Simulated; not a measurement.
# How much light AlN reflects

AlN, cubic, space group F4̄3m (No. 216), a = 4.368 Å. The program computed the response with PBE, for independent particles, on a mesh of 10 × 10 × 10 k-points, with Gaussian lines of 0.17 eV full width. The curve follows from the dielectric function.

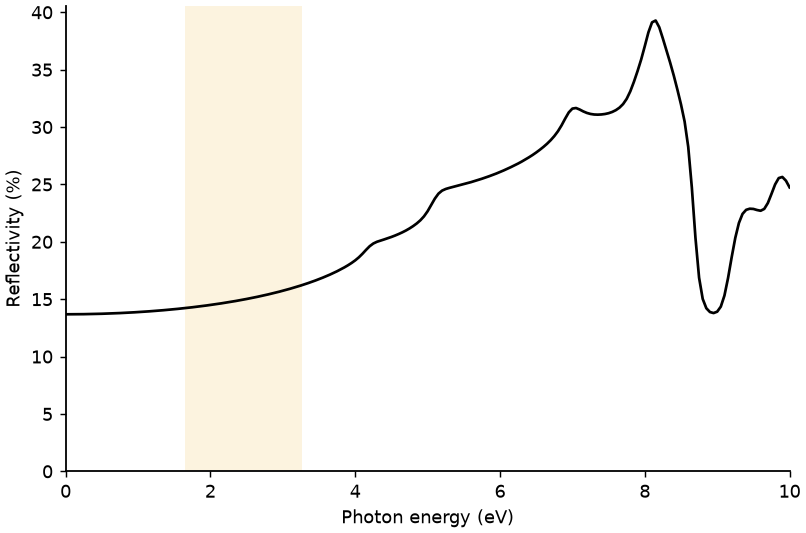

At normal incidence a surface in air reflects 14.5 % of light of 2.0 eV. In the range shown reflectivity peaks at 8.2 eV with 39 %. Visible light is shaded. All of it lies below the calculated gap, so a perfect crystal would be colourless at this level.

Small bumps, above all near the onset, can be left over from the k-mesh. Excitons, which would raise the index near the gap, are left out. Local fields are left out too. The smallest gap of all, 3.51 eV on the mesh, is indirect; the weak absorption that sets in there needs phonons and is missing here. PBE as a rule gives too small a gap, and with it too large a refractive index. This is not the usual form of AlN, which has the space group P6₃mc.

Measured cost: 2.1 s on 4 threads of Intel Xeon Platinum 8488C (Sapphire Rapids), shared host (SCF and optical response, PBE, AlN, 2 atoms, k-mesh 9×9×9, cutoff 420 eV, dense mesh 10×10×10).
